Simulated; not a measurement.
# Al₂C+ (quartet): correlated methods under varied settings

What do other methods and options give for Al₂C+ (quartet) at this geometry, and how long do they take?

Method: the settings change from run to run; program: unnamed code, Gaussian basis.

33 further runs of the same task are left out: 17 that didn't finish, 16 set aside as unsound or not needed.

**1. The system**

The geometry is a PBE0/def2-TZVP stationary point (not a proven minimum) of the parent state, kept for this charge and spin.

3 atoms, charge 1, spin multiplicity 4.

Atoms are counted from 1 here; the program's logs count them from 0.

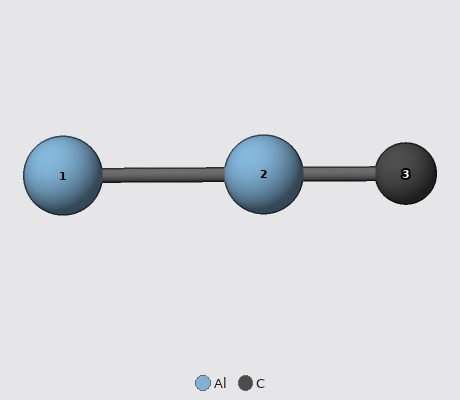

The structure; aluminium light blue, carbon dark grey; atoms are numbered from 1 in the order of the file.

**2. CCSDT(Q)/B on UHF/STO-3G**

in.yaml

```yaml
crystal:
  periodic: [false, false, false]
  atoms:
    - {symbol: Al, position_ang: [0.000000, 0.000000, 2.419367]}
    - {symbol: Al, position_ang: [0.000000, 0.000000, -0.261933]}
    - {symbol: C, position_ang: [0.000000, 0.000000, -2.157433]}
basis:
  gaussian: {orbitals: STO-3G, point_charges: [{charge: 1.00, position_ang: [4.922, -0.200, -0.882]}]}
total_charge: 1
magnetization: {spin_polarized: true, initial_magnetization: 3}
correlation: {method: ccsdt_q_b, electrons: outside_noble_gas}
scf: {lower_state_search: off}
output: {forces: true}
```

Command:

```
$ dft run in.yaml --threads 1 --pin off --events-out ev --progress --plain --max-ram 2393MiB
```

The log of the run, cut to the lines that bear on the results:

```text
Functional definition: HF
  name "HF"
  cite "Fock, Z. Phys. 61, 126 (1930) doi:10.1007/BF01340294"
  parent pbe
[...]
376 factors; integrals over basis functions are off by at most 2.6e-8 eV
[...]
mean field -14015.43170967 eV, -515.0576153294 hartree, gradient 1.7e-6 eV, S^2 3.754464; 0 other end points of the search recorded, 0 dependent functions left out
11 core orbitals not correlated: weight in the atoms' cores, before any rotation towards them, 0.999 or more for the frozen orbitals, at most 0.000 for the correlated occupied ones
reference -14015.43170967 eV, -515.0576153294 hartree; 6, 3 occupied and 6, 9 virtual orbitals, 376 factors
second order -1.44203752 eV of doubles, -0.00000000 eV of singles
cycle   1  -1.90500357 eV  change   -4.6e-1 eV  update   8.8e-2
[...]
cycle  26  -2.38765025 eV  change    1.3e-8 eV  update   3.4e-7
perturbative correction -0.00283491 eV, -0.0001041811 hartree
[...]
Total energy: -14017.82219483 eV, -515.1454640389 hartree
Atom 0 at     0.000000     0.000000     2.419367 Å, force    -0.202484     0.008228     0.284861 eV/Å
Atom 1 at     0.000000     0.000000    -0.261933 Å, force    -0.296582     0.012051    -0.748680 eV/Å
Atom 2 at     0.000000     0.000000    -2.157433 Å, force     0.074092    -0.003011     0.656195 eV/Å
Dipole moment:    -0.091621     0.003723     1.127726 e Å
Checks for a lower state left out: starts, cluster_reference, orbital_swaps, neighbouring_geometries, increment
```

Run time: 6 s. Hardware: 1 thread of Arm Neoverse V1, shared host.

From the report: ⟨S²⟩ of the determinant 3.754 (pure quartet: 3.75); correlation -2.3905 eV; T1 0.032; largest double amplitude 0.10.

**3. MRCISD+Q(relaxed)(5,7)/STO-3G**

in.yaml

```yaml
crystal:
  periodic: [false, false, false]
  atoms:
    - {symbol: Al, position_ang: [0.000000, 0.000000, 2.419367]}
    - {symbol: Al, position_ang: [0.000000, 0.000000, -0.261933]}
    - {symbol: C, position_ang: [0.000000, 0.000000, -2.157433]}
basis:
  gaussian: {orbitals: STO-3G}
total_charge: 1
magnetization: {spin_polarized: false, initial_magnetization: 3}
correlation: {method: fic_mrcisd_q_relaxed, electrons: valence, active_space: {window: {electrons: 5, orbitals: 7}, states: [{multiplicity: 4, weights: [1, 1, 1]}, {multiplicity: 6, weights: [1]}]}}
```

Launched as before.

The log of the run:

```text
Functional definition: HF
  name "HF"
  cite "Fock, Z. Phys. 61, 126 (1930) doi:10.1007/BF01340294"
  parent pbe
  exchange = exact_x
  correlation = 0
376 factors; integrals over basis functions are off by at most 2.6e-8 eV
mean field evaluation 1: about -14010.7546 eV, gradient 2.2e1 eV
mean field evaluation 2: about -14010.7658 eV, gradient 2.2e1 eV
mean field evaluation 4: about -14015.6977 eV, gradient 8.4e0 eV
mean field evaluation 8: about -14017.9788 eV, gradient 1.8e0 eV
mean field evaluation 16: about -14018.0467 eV, gradient 1.9e-5 eV
mean field evaluation 32: about -14017.6500 eV, gradient 3.1e0 eV
mean field -14018.04667959 eV, -515.1537137015 hartree, gradient 1.2e-6 eV, S^2 3.750000; 0 other end points of the search recorded, 0 dependent functions left out
reference -14018.04667959 eV, -515.1537137015 hartree; 17, 14 occupied and 6, 9 virtual orbitals, 376 factors
state -14018.76048818 eV, -515.1799456834 hartree
state -14014.71389245 eV, -515.0312360333 hartree
state -14014.71272442 eV, -515.0311931089 hartree
contracted CI cycle   1: correlation -0.00000000 eV, -0.0000000000 hartree, residual 6.50e0 eV
contracted CI cycle   2: correlation -1.38886043 eV, -0.0510396793 hartree, residual 1.75e0 eV
contracted CI cycle   3: correlation -1.52125956 eV, -0.0559052577 hartree, residual 7.68e-1 eV
contracted CI cycle   4: correlation -1.54154084 eV, -0.0566505808 hartree, residual 4.03e-1 eV
contracted CI cycle   5: correlation -1.54835270 eV, -0.0569009121 hartree, residual 2.40e-1 eV
contracted CI cycle   6: correlation -1.55064279 eV, -0.0569850713 hartree, residual 1.23e-1 eV
contracted CI cycle   7: correlation -1.55126590 eV, -0.0570079705 hartree, residual 6.09e-2 eV
contracted CI cycle   8: correlation -1.55138944 eV, -0.0570125104 hartree, residual 2.68e-2 eV
contracted CI cycle   9: correlation -1.55141026 eV, -0.0570132754 hartree, residual 1.26e-2 eV
contracted CI cycle  10: correlation -1.55141503 eV, -0.0570134509 hartree, residual 5.00e-3 eV
contracted CI cycle  11: correlation -1.55141584 eV, -0.0570134806 hartree, residual 2.36e-3 eV
contracted CI cycle  12: correlation -1.55141603 eV, -0.0570134874 hartree, residual 9.63e-4 eV
state -14018.76048818 eV, -515.1799456834 hartree; corrected -14020.42680971 eV, -515.2411818702 hartree
contracted CI cycle   1: correlation -0.00000000 eV, -0.0000000000 hartree, residual 6.46e0 eV
contracted CI cycle   2: correlation -1.47220138 eV, -0.0541024029 hartree, residual 1.82e0 eV
contracted CI cycle   3: correlation -1.66617120 eV, -0.0612306621 hartree, residual 1.14e0 eV
contracted CI cycle   4: correlation -1.72841048 eV, -0.0635179137 hartree, residual 8.48e-1 eV
contracted CI cycle   5: correlation -1.76906373 eV, -0.0650118928 hartree, residual 6.92e-1 eV
contracted CI cycle   6: correlation -1.79155615 eV, -0.0658384741 hartree, residual 4.19e-1 eV
contracted CI cycle   7: correlation -1.80006458 eV, -0.0661511531 hartree, residual 2.74e-1 eV
contracted CI cycle   8: correlation -1.80259353 eV, -0.0662440904 hartree, residual 1.74e-1 eV
contracted CI cycle   9: correlation -1.80383287 eV, -0.0662896352 hartree, residual 9.45e-2 eV
contracted CI cycle  10: correlation -1.80419034 eV, -0.0663027720 hartree, residual 5.14e-2 eV
contracted CI cycle  11: correlation -1.80431038 eV, -0.0663071835 hartree, residual 2.74e-2 eV
contracted CI cycle  12: correlation -1.80434363 eV, -0.0663084052 hartree, residual 1.31e-2 eV
contracted CI cycle  13: correlation -1.80434964 eV, -0.0663086261 hartree, residual 6.69e-3 eV
contracted CI cycle  14: correlation -1.80435107 eV, -0.0663086788 hartree, residual 3.57e-3 eV
contracted CI cycle  15: correlation -1.80435158 eV, -0.0663086976 hartree, residual 1.68e-3 eV
contracted CI cycle  16: correlation -1.80435170 eV, -0.0663087018 hartree, residual 8.15e-4 eV
contracted CI cycle  17: correlation -1.80435172 eV, -0.0663087027 hartree, residual 3.51e-4 eV
state -14014.71389245 eV, -515.0312360333 hartree; corrected -14016.87508010 eV, -515.1106582144 hartree
contracted CI cycle   1: correlation 0.00000000 eV, 0.0000000000 hartree, residual 6.46e0 eV
contracted CI cycle   2: correlation -1.47176856 eV, -0.0540864971 hartree, residual 1.82e0 eV
contracted CI cycle   3: correlation -1.66572608 eV, -0.0612143045 hartree, residual 1.14e0 eV
contracted CI cycle   4: correlation -1.72803810 eV, -0.0635042290 hartree, residual 8.49e-1 eV
contracted CI cycle   5: correlation -1.76857710 eV, -0.0649940096 hartree, residual 6.96e-1 eV
contracted CI cycle   6: correlation -1.79113292 eV, -0.0658229209 hartree, residual 4.24e-1 eV
contracted CI cycle   7: correlation -1.79965621 eV, -0.0661361459 hartree, residual 2.80e-1 eV
contracted CI cycle   8: correlation -1.80227052 eV, -0.0662322201 hartree, residual 1.75e-1 eV
contracted CI cycle   9: correlation -1.80354156 eV, -0.0662789297 hartree, residual 9.49e-2 eV
contracted CI cycle  10: correlation -1.80390437 eV, -0.0662922629 hartree, residual 5.15e-2 eV
contracted CI cycle  11: correlation -1.80402504 eV, -0.0662966976 hartree, residual 2.73e-2 eV
contracted CI cycle  12: correlation -1.80405792 eV, -0.0662979056 hartree, residual 1.31e-2 eV
contracted CI cycle  13: correlation -1.80406397 eV, -0.0662981282 hartree, residual 6.63e-3 eV
contracted CI cycle  14: correlation -1.80406535 eV, -0.0662981787 hartree, residual 3.58e-3 eV
contracted CI cycle  15: correlation -1.80406585 eV, -0.0662981973 hartree, residual 1.73e-3 eV
contracted CI cycle  16: correlation -1.80406597 eV, -0.0662982017 hartree, residual 8.36e-4 eV
contracted CI cycle  17: correlation -1.80406600 eV, -0.0662982026 hartree, residual 3.51e-4 eV
state -14014.71272442 eV, -515.0311931089 hartree; corrected -14016.87423348 eV, -515.1106271017 hartree
state -14014.50031465 eV, -515.0233871941 hartree
contracted CI cycle   1: correlation 0.00000000 eV, 0.0000000000 hartree, residual 6.35e0 eV
contracted CI cycle   2: correlation -1.41635125 eV, -0.0520499483 hartree, residual 1.60e0 eV
contracted CI cycle   3: correlation -1.57327411 eV, -0.0578167572 hartree, residual 7.72e-1 eV
contracted CI cycle   4: correlation -1.61316553 eV, -0.0592827397 hartree, residual 5.39e-1 eV
contracted CI cycle   5: correlation -1.62461152 eV, -0.0597033722 hartree, residual 3.42e-1 eV
contracted CI cycle   6: correlation -1.62901524 eV, -0.0598652059 hartree, residual 1.62e-1 eV
contracted CI cycle   7: correlation -1.63022129 eV, -0.0599095274 hartree, residual 7.44e-2 eV
contracted CI cycle   8: correlation -1.63041333 eV, -0.0599165846 hartree, residual 2.54e-2 eV
contracted CI cycle   9: correlation -1.63043635 eV, -0.0599174309 hartree, residual 1.04e-2 eV
contracted CI cycle  10: correlation -1.63044015 eV, -0.0599175703 hartree, residual 4.21e-3 eV
contracted CI cycle  11: correlation -1.63044078 eV, -0.0599175933 hartree, residual 1.89e-3 eV
contracted CI cycle  12: correlation -1.63044090 eV, -0.0599175978 hartree, residual 8.01e-4 eV
state -14014.50031465 eV, -515.0233871941 hartree; corrected -14016.35638560 eV, -515.0915965431 hartree
Total energy: -14017.63312722 eV, -515.1385159323 hartree
```

Wall time 3.3 s (1 thread of Arm Neoverse V1, shared host).

From the report: 121 determinants; active occupations (of the averaged states) 1.31, 1.00, 1.00, 0.92, 0.51, 0.26, 0.01.

**4. CCSD on ROHF/STO-3G**

in.yaml

```yaml
crystal:
  periodic: [false, false, false]
  atoms:
    - {symbol: Al, position_ang: [0.000000, 0.000000, 2.419367]}
    - {symbol: Al, position_ang: [0.000000, 0.000000, -0.261933]}
    - {symbol: C, position_ang: [0.000000, 0.000000, -2.157433]}
basis:
  gaussian: {orbitals: STO-3G}
total_charge: 1
magnetization: {spin_polarized: false, initial_magnetization: 3}
correlation: {method: ccsd, electrons: valence}
accuracy: high
```

Same command.

The log of the run, cut to the lines that bear on the results:

```text
Functional definition: HF
  name "HF"
  cite "Fock, Z. Phys. 61, 126 (1930) doi:10.1007/BF01340294"
  parent pbe
[...]
386 factors; integrals over basis functions are off by at most 4.3e-9 eV
[...]
mean field -14018.04667959 eV, -515.1537137017 hartree, gradient 8.4e-8 eV, S^2 3.750000; 0 other end points of the search recorded, 0 dependent functions left out
[...]
11 core orbitals not correlated: weight in the atoms' cores, before any rotation towards them, 0.999 or more for the frozen orbitals, at most 0.000 for the correlated occupied ones
reference -14018.04667959 eV, -515.1537137017 hartree; 6, 3 occupied and 6, 9 virtual orbitals, 386 factors
second order -1.43323400 eV of doubles, -0.00998993 eV of singles
cycle   1  -1.90851939 eV  change   -4.6e-1 eV  update   8.5e-2
[...]
cycle  29  -2.30553433 eV  change  -1.4e-10 eV  update  6.8e-10
Total energy: -14020.35221392 eV, -515.2384405256 hartree
```

It took 0.63 s on 1 thread of Arm Neoverse V1, shared host.

From the report: correlation -2.3055 eV; T1 0.030; largest double amplitude 0.10.

**5. BCCD/STO-3G**

in.yaml

```yaml
crystal:
  periodic: [false, false, false]
  atoms:
    - {symbol: Al, position_ang: [0.000000, 0.000000, 2.419367]}
    - {symbol: Al, position_ang: [0.000000, 0.000000, -0.261933]}
    - {symbol: C, position_ang: [0.000000, 0.000000, -2.157433]}
basis:
  gaussian: {orbitals: STO-3G, point_charges: [{charge: 1.00, position_ang: [4.913, -0.245, -0.696]}]}
total_charge: 1
magnetization: {spin_polarized: true, initial_magnetization: 3}
hamiltonian: {xc: {name: r2SCAN}}
correlation: {method: bccd, electrons: all}
```

Launched as before.

The log of the run, cut to the lines that bear on the results:

```text
Functional definition: r2SCAN
  name "r2SCAN"
  cite "Furness, Kaplan, Ning, Perdew & Sun, J. Phys. Chem. Lett. 11, 8208 (2020) doi:10.1021/acs.jpclett.0c02405"
  cite "Furness, Kaplan, Ning, Perdew & Sun, J. Phys. Chem. Lett. 11, 9248 (2020) doi:10.1021/acs.jpclett.0c03077"
  parent r2scan
[...]
247 factors; integrals over basis functions are off by at most 1.4e-4 eV
[...]
mean field -14042.86487423 eV, -516.0657655323 hartree, gradient 9.9e-6 eV, S^2 3.752161; 0 other end points of the search recorded, 0 dependent functions left out
reference -14014.63046087 eV, -515.0281699791 hartree; 17, 14 occupied and 6, 9 virtual orbitals, 247 factors
second order -2.37624762 eV of doubles, -0.47108406 eV of singles
cycle   1  -3.08393531 eV  change   -2.4e-1 eV  update   9.6e-2
[...]
cycle  11  -3.42078891 eV  change   -1.8e-5 eV  update   2.7e-5
Total energy: -14018.05124978 eV, -515.1538816530 hartree
```

Wall time 3.2 s (1 thread of Arm Neoverse V1, shared host).

From the report: ⟨S²⟩ of the determinant 3.752 (pure quartet: 3.75); correlation -3.4208 eV; largest double amplitude 0.09.

(Continued in part 2 of 2.)
